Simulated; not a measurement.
**NaTl: 5 runs along one coordinate**

System: NaTl (Fd-3m, 4 atoms in the cell).
Method: Kohn-Sham DFT of a periodic cell, PBE, built-in PAW, no spin polarisation.

The 5 runs differ only in the geometry, by an even scaling of the cell at fixed fractional positions. The structure derives from an entry of the Crystallography Open Database.

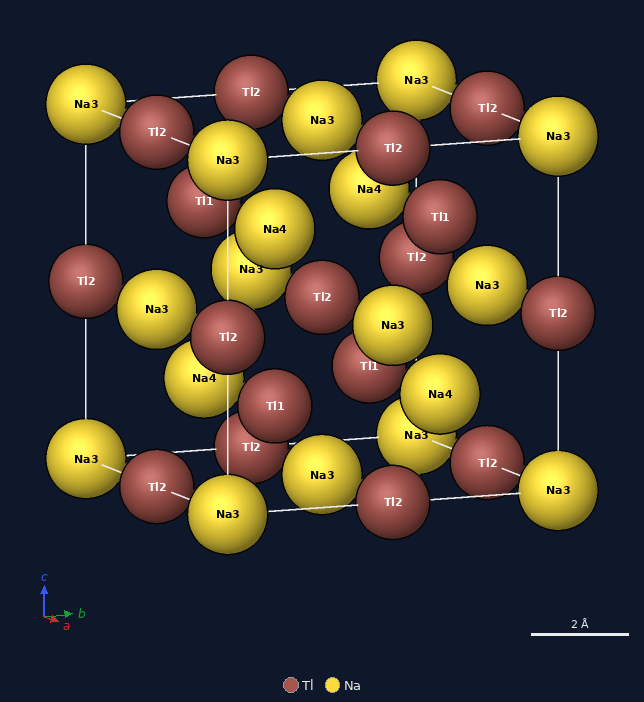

Figure 1. The structure of run 3 (spheres-only view of the cell 4 times as large as that of the calculation, set on its symmetry axes, seen slightly off an axis; atoms are numbered from 1 in the order of the input).

### Input of run 3
```yaml
crystal:
  lattice:
    - [0.0, 3.731, 3.731]
    - [3.731, 0.0, 3.731]
    - [3.731, 3.731, 0.0]
  atoms:
    - { symbol: Tl, position: [0.75, 0.75, 0.75] }
    - { symbol: Tl, position: [0.5, 0.5, 0.5] }
    - { symbol: Na, position: [0.0, 0.0, 0.0] }
    - { symbol: Na, position: [0.25, 0.25, 0.25] }
hamiltonian:
  xc: pbe
  pseudopotentials: { kind: paw }
kpoints:
  mp_grid: { grid: [6, 6, 6] }
scf:
  occupations: { method: fermi_dirac, width: 0.05 }
output:
  forces: true
  stress: true
  eigenvalues: true
```

Command:
```bash
dft run input.yaml --threads 2 --pin off --max-ram 5120MiB --backend cpu --events-out ev --progress --plain --runs-dir out
```

Run 2 differs from it as follows:
```diff
-    - [0.0, 3.731, 3.731]
-    - [3.731, 0.0, 3.731]
-    - [3.731, 3.731, 0.0]
+    - [0.0, 3.705958977, 3.705958977]
+    - [3.705958977, 0.0, 3.705958977]
+    - [3.705958977, 3.705958977, 0.0]
```

### Results, with one run withheld

```tsv
run	volume per atom (Å³)	free energy per atom, from the lowest run given (meV)	pressure (GPa)
1	24.410	36.88	3.89
2	25.449	?	?
3	25.968	9.18	1.92
4	26.488	3.81	1.41
5	27.007	0.00	0.95
```

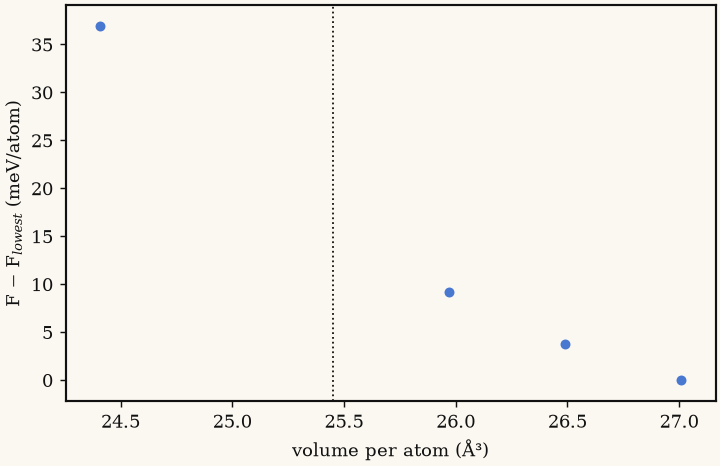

Figure 2. Free energy per atom of the runs given; the dotted line marks run 2.

What should run 2 give?

A quadratic polynomial in V^(−2/3) (the Birch–Murnaghan form), fitted to the 4 runs given, misses them by at most 0.03 meV per atom. With x = V^(−2/3) − 0.11413 Å⁻², it reads F = 9.5882 + 4189.7 x + 3.4137e+05 x² (meV per atom). At run 2 it gives 16.39 meV per atom, and the run itself gives 16.34. The slope of the fit gives a pressure −dF/dV of 2.51 GPa there, and the run prints 2.50 GPa. The fit has no minimum inside this range.

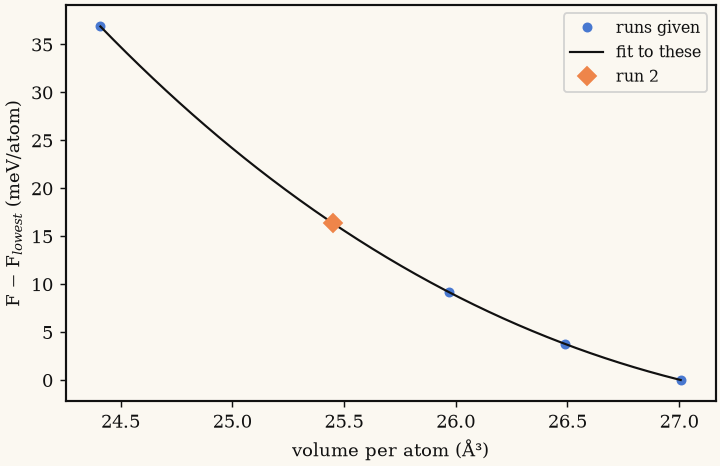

Figure 3. The fit and the withheld run.

### Output, shortened to warnings, some set-up lines, iterations and results (run 2)
```
Basis set: ecut = 420 eV, 1989 PW (Γ), exchange–correlation on 72×72×72 points (8 copies of the dense FFT grid, shifted against one another)
Symmetry: 48 space group operations
k-points: 16 of 216
Initial density: superposition of atomic densities (neutral atoms: chi_scale 0, normalization atom), corrected by the library's trained network
[...]
SCF iter   1: F=—  HF=-25861.524072 eV  |F-HF|=—  |Δ(HF+E_count)|=         —  Δρ=6.51e-4  dr2=8.20e-4  ethr=1.77e-3  ⟨swp⟩=6.2  Hψ=1809  notcnv=0
SCF iter   2: F=—  HF=-25861.520509 eV  |F-HF|=—  |Δ(HF+E_count)|=   3.56e-3  Δρ=4.49e-4  dr2=1.25e-4  ethr=1.86e-6  ⟨swp⟩=2.0  Hψ=913  notcnv=0
SCF iter   3: F=—  HF=-25861.520546 eV  |F-HF|=—  |Δ(HF+E_count)|=   3.73e-5  Δρ=1.25e-4  dr2=1.17e-5  ethr=2.84e-7  ⟨swp⟩=2.0  Hψ=745  notcnv=0
SCF iter   4: F=—  HF=-25861.520581 eV  |F-HF|=—  |Δ(HF+E_count)|=   3.46e-5  Δρ=3.10e-5  dr2=4.51e-7  ethr=2.66e-8  ⟨swp⟩=3.0  Hψ=789  notcnv=0
SCF iter   5: F=-25861.520582 eV  HF=-25861.520582 eV  |F-HF|=8.16e-8  |Δ(HF+E_count)|=   1.26e-6  Δρ=1.14e-5  dr2=6.23e-8  ethr=1.02e-9  ⟨swp⟩=2.0  Hψ=790  notcnv=0
SCF iter   6: F=-25861.520582 eV  HF=-25861.520582 eV  |F-HF|=6.91e-9  |Δ(HF+E_count)|=   3.93e-8  Δρ=3.45e-6  dr2=7.69e-9  ethr=1.42e-10  ⟨swp⟩=3.0  Hψ=1349  notcnv=0
SCF 1 converged in 6 iterations: F = -25861.520582 eV  dr2 = 7.69e-9
SCF converged after 6 iterations
Free energy (F): -25861.520582 eV
Harris-Foulkes:  -25861.520582 eV  (|F-HF|=6.91e-9)
Internal energy: -25861.512368 eV  (E = F + TS)
E sigma→0 (E₀):  -25861.516475 eV
Entropy (-TS):   -0.008214 eV (-2.053 meV/atom)
Fermi energy:    7.932085 eV
--- Per-component energies (eV) ---
  E_band       = -426.688738
  E_kinetic    = 911.851245
  E_local      = -4340.512935  (includes V_loc(G=0)·N_el)
  E_nonlocal   = 863.733225
  E_hartree    = 1575.886690
  E_xc         = -539.589023
  E_vxc        = -385.188822  (∫ρ·V_xc dr)
  E_paw        = -20856.587574  (= ΣΔE_a)
  E_vpaw       = -628.343539  (= ΣTr[D̂ρ^β])
  E_aug_tail   = 0.000012  (compensation charges beyond the density's cutoff)
  E_ewald      = -3476.294008
  E_smearing   = -0.008214  (= −TS)
  E_closure    = 0.000000  (closes the sum)
  Σ components = -25861.520582   (vs F -25861.520582, Δ=0.00e0)
--- Forces (eV/Å), atoms counted from 1 ---
  atom   1  Tl    -0.00000000     0.00000000     0.00000000
  atom   2  Tl    -0.00000000    -0.00000000     0.00000000
  atom   3  Na    -0.00000000    -0.00000000     0.00000000
  atom   4  Na    -0.00000000     0.00000000    -0.00000000
  max |Σ_I F_I| component: 6.94e-17 eV/Å
--- Stress (GPa, compression-positive) ---
        2.501969      -0.000000      -0.000000
       -0.000000       2.501969       0.000000
       -0.000000       0.000000       2.501969
  P = ⅓ Tr σ = 2.5020 GPa (25.020 kbar)
```

Notes: Spin–orbit coupling is left out, which matters for Tl.

Run times: 5 timed runs behind this (PBE single point; inputs of 4 atoms) took 1 to 1.1 s of wall time each (median 1.1 s), on 2 threads of Arm Neoverse V2. The hosts were shared with other jobs. The program was a development build.
